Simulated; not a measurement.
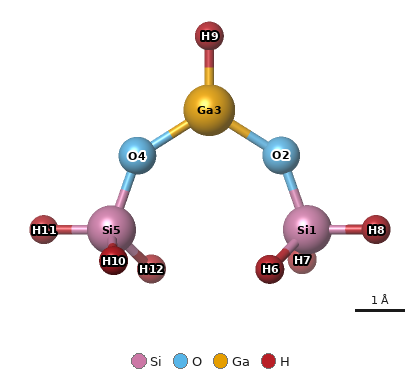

**Figure 1.** The starting structure (ball-and-stick view, seen on its broad side; atoms are numbered from 1 in the order of the input). Sticks mark near contacts. Bond lengths as drawn: Ga–H 1.54 Å, Ga–O 1.77 Å, H–Si 1.49 Å and O–Si 1.63 Å.

## GaSi2H7O2: molecular dynamics (part 1 of 2)

- system: GaSi2H7O2
- method: UKS revPBE-d3bj/def2-SVP

The geometry comes from this level: PBE0-D4/def2-TZVP. Figures and captions count atoms from 1; the log counts them from 0 in places.

**Input**
```yaml
crystal:
  periodic: [false, false, false]
  atoms:
    - {symbol: Si, position_ang: [-1.781611, 0.249678, 1.103739]}
    - {symbol: O, position_ang: [-0.885652, -1.115414, 1.086968]}
    - {symbol: Ga, position_ang: [0.647539, -1.751539, 0.466688]}
    - {symbol: O, position_ang: [1.548543, -0.672394, -0.612490]}
    - {symbol: Si, position_ang: [1.407118, 0.764818, -1.374613]}
    - {symbol: H, position_ang: [-0.914096, 1.461678, 1.110936]}
    - {symbol: H, position_ang: [-2.666782, 0.312396, -0.090358]}
    - {symbol: H, position_ang: [-2.621742, 0.257257, 2.329704]}
    - {symbol: H, position_ang: [1.163672, -3.150967, 0.840734]}
    - {symbol: H, position_ang: [1.925854, 1.864843, -0.517936]}
    - {symbol: H, position_ang: [2.192668, 0.720774, -2.635407]}
    - {symbol: H, position_ang: [-0.015513, 1.058870, -1.707956]}
basis:
  gaussian: {orbitals: def2-SVP}
magnetization: {spin_polarized: true, initial_magnetization: 0}
hamiltonian: {xc: {name: revPBE}, dispersion: d3bj}
md: {timestep: 1 fs, n_steps: 50, ensemble: nve, temperature: 300, initial_velocities: maxwell_boltzmann, seed: 290}
```

Run on 4 threads of Arm Neoverse V1, 23 GiB of memory available, shared host.

Run as:
```bash
dft run in.yaml --threads 4 --pin off --events-out ev --progress --plain --max-ram 10444MiB
```

**The program's output**
```
Functional definition: revPBE
  name "revPBE"
  cite "Zhang & Yang, Phys. Rev. Lett. 80, 890 (1998) doi:10.1103/PhysRevLett.80.890"
  cite "Perdew, Burke & Ernzerhof, Phys. Rev. Lett. 77, 3865 (1996) doi:10.1103/PhysRevLett.77.3865"
  parameter kappa = 1.245
  parameter beta = 0.06672455060314922
  exchange = pbe_x(kappa = kappa, mu = beta*pi^2/3)
  correlation = pbe_c(beta = beta)
1439 factors; their error is unknown
mean field evaluation 1: about -72308.0533 eV, gradient 6.0e1 eV
mean field evaluation 2: about -72226.7230 eV, gradient 1.5e2 eV
mean field evaluation 4: about -72320.4006 eV, gradient 1.1e1 eV
mean field evaluation 8: about -72320.7284 eV, gradient 3.2e-1 eV
mean field evaluation 16: about -72320.6370 eV, gradient 1.2e-4 eV
mean field -72320.63696738 eV, -2657.7343878628 hartree, gradient 2.6e-5 eV, S^2 0.000000; 0 other end points of the search recorded, 0 dependent functions left out
the calculation of the forces begins
reference -72320.63702724 eV, -2657.7343900627 hartree; 41, 41 occupied and 90, 90 virtual orbitals, 1439 factors
md step     0: t =     0.00 fs  T =   300.0 K  F+E_penalty+E_count = -72321.25036632 eV  E_kin = 0.387780 eV  conserved = -72320.86258633 eV  (30 SCF iters)
these checks for a lower state are left out or cut short: starts, cluster_reference, orbital_swaps, neighbouring_geometries, increment
1439 factors; their error is unknown
mean field -72320.61617079 eV, -2657.7336236024 hartree, gradient 1.2e-5 eV, S^2 0.000000; 0 other end points of the search recorded, 0 dependent functions left out
the calculation of the forces begins
reference -72320.61623052 eV, -2657.7336257973 hartree; 41, 41 occupied and 90, 90 virtual orbitals, 1439 factors
md step     1: t =     1.00 fs  T =   285.8 K  F+E_penalty+E_count = -72321.23101693 eV  E_kin = 0.369368 eV  conserved = -72320.86164941 eV  (31 SCF iters, 3 dispersion substeps)
[... from here on the SCF iterations and repeated set-up lines of each step are left out, up to the last step ...]
md step     2: t =     2.00 fs  T =   261.0 K  F+E_penalty+E_count = -72321.19719871 eV  E_kin = 0.337369 eV  conserved = -72320.85982988 eV  (31 SCF iters, 3 dispersion substeps)
md step     3: t =     3.00 fs  T =   245.7 K  F+E_penalty+E_count = -72321.17640253 eV  E_kin = 0.317594 eV  conserved = -72320.85880807 eV  (32 SCF iters, 3 dispersion substeps)
md step     4: t =     4.00 fs  T =   250.9 K  F+E_penalty+E_count = -72321.18384591 eV  E_kin = 0.324283 eV  conserved = -72320.85956286 eV  (33 SCF iters, 3 dispersion substeps)
md step     5: t =     5.00 fs  T =   268.9 K  F+E_penalty+E_count = -72321.20865545 eV  E_kin = 0.347541 eV  conserved = -72320.86111437 eV  (32 SCF iters, 3 dispersion substeps)
md step     6: t =     6.00 fs  T =   282.7 K  F+E_penalty+E_count = -72321.22738131 eV  E_kin = 0.365421 eV  conserved = -72320.86196046 eV  (31 SCF iters, 3 dispersion substeps)
md step     7: t =     7.00 fs  T =   281.7 K  F+E_penalty+E_count = -72321.22586127 eV  E_kin = 0.364130 eV  conserved = -72320.86173086 eV  (32 SCF iters, 3 dispersion substeps)
md step     8: t =     8.00 fs  T =   266.9 K  F+E_penalty+E_count = -72321.20600195 eV  E_kin = 0.345035 eV  conserved = -72320.86096719 eV  (32 SCF iters, 3 dispersion substeps)
md step     9: t =     9.00 fs  T =   246.4 K  F+E_penalty+E_count = -72321.17873888 eV  E_kin = 0.318520 eV  conserved = -72320.86021910 eV  (32 SCF iters, 3 dispersion substeps)
md step    10: t =    10.00 fs  T =   229.0 K  F+E_penalty+E_count = -72321.15572858 eV  E_kin = 0.296045 eV  conserved = -72320.85968309 eV  (32 SCF iters, 3 dispersion substeps)
md step    11: t =    11.00 fs  T =   221.5 K  F+E_penalty+E_count = -72321.14569753 eV  E_kin = 0.286303 eV  conserved = -72320.85939454 eV  (32 SCF iters, 3 dispersion substeps)
md step    12: t =    12.00 fs  T =   227.3 K  F+E_penalty+E_count = -72321.15327827 eV  E_kin = 0.293777 eV  conserved = -72320.85950164 eV  (31 SCF iters, 3 dispersion substeps)
md step    13: t =    13.00 fs  T =   244.7 K  F+E_penalty+E_count = -72321.17657633 eV  E_kin = 0.316349 eV  conserved = -72320.86022764 eV  (32 SCF iters, 3 dispersion substeps)
md step    14: t =    14.00 fs  T =   265.2 K  F+E_penalty+E_count = -72321.20423570 eV  E_kin = 0.342778 eV  conserved = -72320.86145769 eV  (32 SCF iters, 3 dispersion substeps)
md step    15: t =    15.00 fs  T =   275.0 K  F+E_penalty+E_count = -72321.21787955 eV  E_kin = 0.355428 eV  conserved = -72320.86245156 eV  (31 SCF iters, 3 dispersion substeps)
md step    16: t =    16.00 fs  T =   264.0 K  F+E_penalty+E_count = -72321.20351886 eV  E_kin = 0.341261 eV  conserved = -72320.86225779 eV  (32 SCF iters, 3 dispersion substeps)
md step    17: t =    17.00 fs  T =   235.5 K  F+E_penalty+E_count = -72321.16518172 eV  E_kin = 0.304427 eV  conserved = -72320.86075511 eV  (32 SCF iters, 3 dispersion substeps)
md step    18: t =    18.00 fs  T =   206.1 K  F+E_penalty+E_count = -72321.12564277 eV  E_kin = 0.266395 eV  conserved = -72320.85924773 eV  (31 SCF iters, 3 dispersion substeps)
md step    19: t =    19.00 fs  T =   191.7 K  F+E_penalty+E_count = -72321.10706994 eV  E_kin = 0.247818 eV  conserved = -72320.85925217 eV  (33 SCF iters, 3 dispersion substeps)
md step    20: t =    20.00 fs  T =   192.7 K  F+E_penalty+E_count = -72321.10960613 eV  E_kin = 0.249037 eV  conserved = -72320.86056935 eV  (33 SCF iters, 3 dispersion substeps)
md step    21: t =    21.00 fs  T =   195.1 K  F+E_penalty+E_count = -72321.11389210 eV  E_kin = 0.252206 eV  conserved = -72320.86168659 eV  (33 SCF iters, 3 dispersion substeps)
md step    22: t =    22.00 fs  T =   186.1 K  F+E_penalty+E_count = -72321.10236490 eV  E_kin = 0.240615 eV  conserved = -72320.86175034 eV  (33 SCF iters, 3 dispersion substeps)
md step    23: t =    23.00 fs  T =   163.6 K  F+E_penalty+E_count = -72321.07258899 eV  E_kin = 0.211525 eV  conserved = -72320.86106407 eV  (33 SCF iters, 3 dispersion substeps)
md step    24: t =    24.00 fs  T =   134.4 K  F+E_penalty+E_count = -72321.03399413 eV  E_kin = 0.173735 eV  conserved = -72320.86025885 eV  (33 SCF iters, 3 dispersion substeps)
md step    25: t =    25.00 fs  T =   107.6 K  F+E_penalty+E_count = -72320.99880270 eV  E_kin = 0.139140 eV  conserved = -72320.85966230 eV  (33 SCF iters, 3 dispersion substeps)
md step    26: t =    26.00 fs  T =    90.7 K  F+E_penalty+E_count = -72320.97661485 eV  E_kin = 0.117303 eV  conserved = -72320.85931143 eV  (33 SCF iters, 3 dispersion substeps)
md step    27: t =    27.00 fs  T =    88.2 K  F+E_penalty+E_count = -72320.97320699 eV  E_kin = 0.113964 eV  conserved = -72320.85924342 eV  (33 SCF iters, 3 dispersion substeps)
md step    28: t =    28.00 fs  T =   100.5 K  F+E_penalty+E_count = -72320.98959974 eV  E_kin = 0.129952 eV  conserved = -72320.85964787 eV  (32 SCF iters, 3 dispersion substeps)
md step    29: t =    29.00 fs  T =   122.8 K  F+E_penalty+E_count = -72321.01934498 eV  E_kin = 0.158712 eV  conserved = -72320.86063297 eV  (31 SCF iters, 3 dispersion substeps)
md step    30: t =    30.00 fs  T =   143.7 K  F+E_penalty+E_count = -72321.04758062 eV  E_kin = 0.185790 eV  conserved = -72320.86179037 eV  (32 SCF iters, 3 dispersion substeps)
md step    31: t =    31.00 fs  T =   151.3 K  F+E_penalty+E_count = -72321.05777113 eV  E_kin = 0.195574 eV  conserved = -72320.86219714 eV  (32 SCF iters, 3 dispersion substeps)
md step    32: t =    32.00 fs  T =   142.4 K  F+E_penalty+E_count = -72321.04525718 eV  E_kin = 0.184010 eV  conserved = -72320.86124728 eV  (32 SCF iters, 3 dispersion substeps)
md step    33: t =    33.00 fs  T =   128.0 K  F+E_penalty+E_count = -72321.02517153 eV  E_kin = 0.165514 eV  conserved = -72320.85965785 eV  (32 SCF iters, 3 dispersion substeps)
md step    34: t =    34.00 fs  T =   125.4 K  F+E_penalty+E_count = -72321.02111915 eV  E_kin = 0.162038 eV  conserved = -72320.85908125 eV  (32 SCF iters, 3 dispersion substeps)
md step    35: t =    35.00 fs  T =   140.4 K  F+E_penalty+E_count = -72321.04158164 eV  E_kin = 0.181494 eV  conserved = -72320.86008721 eV  (32 SCF iters, 3 dispersion substeps)
md step    36: t =    36.00 fs  T =   162.8 K  F+E_penalty+E_count = -72321.07183169 eV  E_kin = 0.210379 eV  conserved = -72320.86145290 eV  (32 SCF iters, 3 dispersion substeps)
md step    37: t =    37.00 fs  T =   177.1 K  F+E_penalty+E_count = -72321.09087716 eV  E_kin = 0.228950 eV  conserved = -72320.86192744 eV  (32 SCF iters, 3 dispersion substeps)
md step    38: t =    38.00 fs  T =   176.8 K  F+E_penalty+E_count = -72321.09000330 eV  E_kin = 0.228534 eV  conserved = -72320.86146979 eV  (31 SCF iters, 3 dispersion substeps)
md step    39: t =    39.00 fs  T =   165.6 K  F+E_penalty+E_count = -72321.07471606 eV  E_kin = 0.214011 eV  conserved = -72320.86070471 eV  (32 SCF iters, 3 dispersion substeps)
md step    40: t =    40.00 fs  T =   151.7 K  F+E_penalty+E_count = -72321.05618355 eV  E_kin = 0.196096 eV  conserved = -72320.86008790 eV  (32 SCF iters, 3 dispersion substeps)
md step    41: t =    41.00 fs  T =   142.7 K  F+E_penalty+E_count = -72321.04416870 eV  E_kin = 0.184473 eV  conserved = -72320.85969585 eV  (33 SCF iters, 3 dispersion substeps)
md step    42: t =    42.00 fs  T =   143.7 K  F+E_penalty+E_count = -72321.04521396 eV  E_kin = 0.185726 eV  conserved = -72320.85948795 eV  (33 SCF iters, 3 dispersion substeps)
md step    43: t =    43.00 fs  T =   157.2 K  F+E_penalty+E_count = -72321.06273890 eV  E_kin = 0.203150 eV  conserved = -72320.85958936 eV  (32 SCF iters, 3 dispersion substeps)
md step    44: t =    44.00 fs  T =   181.6 K  F+E_penalty+E_count = -72321.09500652 eV  E_kin = 0.234757 eV  conserved = -72320.86024960 eV  (33 SCF iters, 3 dispersion substeps)
md step    45: t =    45.00 fs  T =   209.3 K  F+E_penalty+E_count = -72321.13186709 eV  E_kin = 0.270481 eV  conserved = -72320.86138586 eV  (33 SCF iters, 3 dispersion substeps)
md step    46: t =    46.00 fs  T =   227.8 K  F+E_penalty+E_count = -72321.15676432 eV  E_kin = 0.294501 eV  conserved = -72320.86226310 eV  (32 SCF iters, 3 dispersion substeps)
md step    47: t =    47.00 fs  T =   229.0 K  F+E_penalty+E_count = -72321.15794390 eV  E_kin = 0.295975 eV  conserved = -72320.86196845 eV  (33 SCF iters, 3 dispersion substeps)
md step    48: t =    48.00 fs  T =   217.2 K  F+E_penalty+E_count = -72321.14123765 eV  E_kin = 0.280707 eV  conserved = -72320.86053091 eV  (33 SCF iters, 3 dispersion substeps)
md step    49: t =    49.00 fs  T =   208.2 K  F+E_penalty+E_count = -72321.12851774 eV  E_kin = 0.269161 eV  conserved = -72320.85935695 eV  (33 SCF iters, 3 dispersion substeps)
these checks for a lower state are left out or cut short: starts, cluster_reference, orbital_swaps, neighbouring_geometries, increment
1439 factors; their error is unknown
mean field -72320.49925297 eV, -2657.7293269517 hartree, gradient 1.2e-5 eV, S^2 0.000000; 0 other end points of the search recorded, 0 dependent functions left out
the calculation of the forces begins
reference -72320.49931233 eV, -2657.7293291332 hartree; 41, 41 occupied and 90, 90 virtual orbitals, 1439 factors
1439 factors; their error is unknown
mean field evaluation 416: about -72320.5938 eV, gradient 2.5e-1 eV
mean field -72320.49925297 eV, -2657.7293269517 hartree, gradient 1.2e-5 eV, S^2 0.000000; 1 other end points of the search recorded, 0 dependent functions left out
the calculation of the forces begins
reference -72320.49931233 eV, -2657.7293291332 hartree; 41, 41 occupied and 90, 90 virtual orbitals, 1439 factors
md step    50: t =    50.00 fs  T =   214.6 K  F+E_penalty+E_count = -72321.13709267 eV  E_kin = 0.277357 eV  conserved = -72320.85973559 eV  (31 SCF iters, 3 dispersion substeps)
```

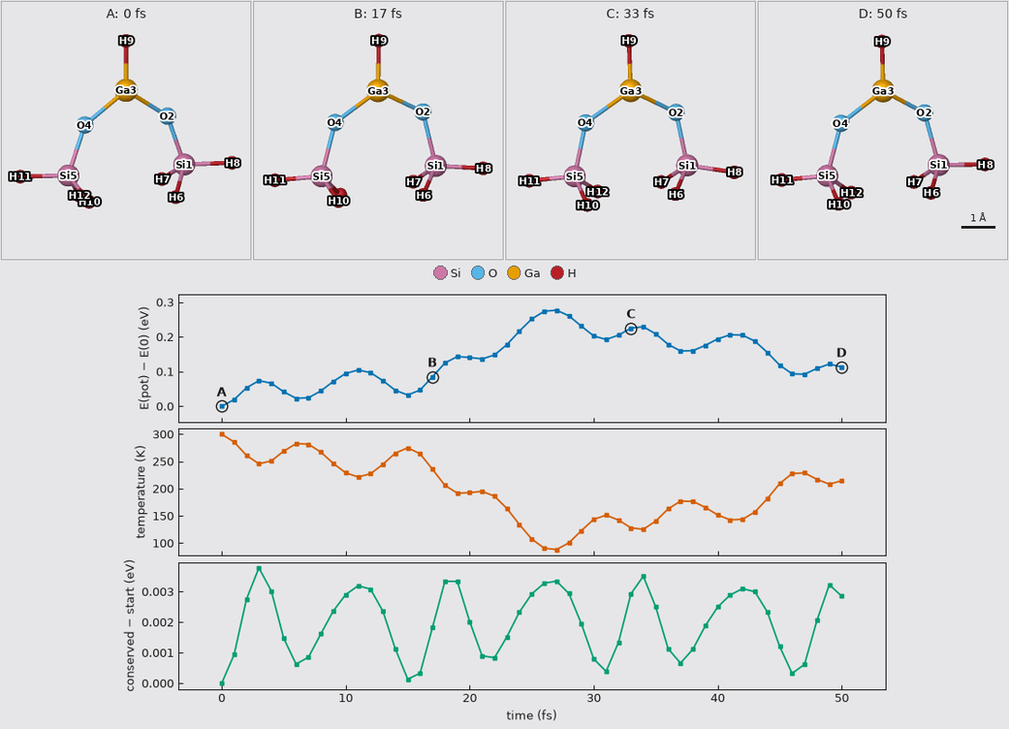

**Figure 2.** Frames of the molecular dynamics (ball-and-stick, seen at a tilt) above the curves, on which the letters mark them. The trajectory kept here has 51 frames over 50 fs. The temperature starts at 300 K, ranges from 88 to 300 K and averages 158 K over the second half. The potential energy ends 0.113 eV above its first value. The conserved quantity stays within 0.0038 eV. After an unweighted best fit of the last frame on the first, the root-mean-square displacement is 0.24 Å, and H12 has moved furthest (0.46 Å).

```
Total energy: -72321.13715203 eV, -2657.7527693098 hartree
Atom 0 at    -1.702102     0.280147     1.055900 Å, force     0.215400     0.148926    -0.419120 eV/Å
Atom 1 at    -0.927768    -1.221556     1.084088 Å, force    -1.002918     0.618635     0.246694 eV/Å
Atom 2 at     0.630775    -1.735276     0.466390 Å, force     1.269769    -0.746972    -0.269209 eV/Å
Atom 3 at     1.683301    -0.691776    -0.569268 Å, force    -0.153843     0.312749    -0.135782 eV/Å
Atom 4 at     1.320182     0.761852    -1.347705 Å, force     0.157309     0.178119     1.509922 eV/Å
Atom 5 at    -0.639445     1.398308     1.192688 Å, force    -0.610115    -0.360335    -0.021022 eV/Å
Atom 6 at    -2.546237     0.415193    -0.207592 Å, force     0.339625     0.121220     0.171992 eV/Å
Atom 7 at    -2.672373     0.280615     2.169614 Å, force    -0.189831     0.144458     0.483641 eV/Å
Atom 8 at     1.203933    -3.121497     0.833015 Å, force     0.043575    -0.222437     0.052447 eV/Å
Atom 9 at     2.069197     1.920670    -0.711989 Å, force    -0.121552    -0.177468    -0.028468 eV/Å
Atom 10 at     1.682407     0.705822    -2.725622 Å, force     0.437948    -0.153404    -1.524306 eV/Å
Atom 11 at    -0.137339     1.026887    -1.256901 Å, force    -0.385367     0.136509    -0.066787 eV/Å
Dipole moment:    -0.047277     0.005560    -0.004754 e Å
```

**Trajectory as extended XYZ (Å, eV, eV/Å), 18 of the 51 frames kept, from step=0 to step=50**
```
12
Properties=species:S:1:pos:R:3:forces:R:3 step=0 time_fs=0.0 energy=-72321.25037 temperature=300.0
Si   -1.7816    0.2497    1.1037   -0.6139   0.9284   0.0095
O    -0.8857   -1.1154    1.0870    0.2002  -0.9869   0.2407
Ga    0.6475   -1.7515    0.4667    0.2153  -0.5797   0.1544
O     1.5485   -0.6724   -0.6125    0.4888  -0.8808   0.2557
Si    1.4071    0.7648   -1.3746   -0.0937   0.9821  -0.5159
H    -0.9141    1.4617    1.1109    0.1745   0.2982   0.0073
H    -2.6668    0.3124   -0.0904   -0.2226   0.0352  -0.2689
H    -2.6217    0.2573    2.3297   -0.2072   0.0233   0.2792
H     1.1637   -3.1510    0.8407    0.0754  -0.2045   0.0547
H     1.9259    1.8648   -0.5179    0.1222   0.2769   0.1799
H     2.1927    0.7208   -2.6354    0.1797   0.0144  -0.3000
H    -0.0155    1.0589   -1.7080   -0.3188   0.0936  -0.0965
12
Properties=species:S:1:pos:R:3:forces:R:3 step=3 time_fs=3.0 energy=-72321.17640 temperature=245.7
Si   -1.7779    0.2574    1.0995   -0.1256   1.0352  -0.6191
O    -0.9048   -1.1355    1.1017    0.3361  -0.8147   0.0739
Ga    0.6497   -1.7472    0.4639   -0.1149  -0.4621   0.2683
O     1.5685   -0.6780   -0.6113    0.4308  -0.8203   0.2031
Si    1.3987    0.7610   -1.3733   -0.3480   1.2848   0.9799
H    -0.8092    1.4604    1.0819   -0.5097  -0.3069   0.0476
H    -2.7152    0.2965   -0.0949    0.2069   0.1290   0.0508
H    -2.6456    0.2413    2.2879   -0.2548   0.1824   0.5766
H     1.1357   -3.1537    0.8394    0.1229  -0.2580   0.0637
H     1.9673    1.8700   -0.5166   -0.0669  -0.0121  -0.0237
H     2.1241    0.7465   -2.5955    0.8336  -0.0711  -1.4923
H    -0.0230    1.0644   -1.6475   -0.5105   0.1137  -0.1287
```

The run behind this (12 atoms in its input) took 2.8 min of wall time on 4 threads of Arm Neoverse V1. The machine was shared, and the program was a development build.
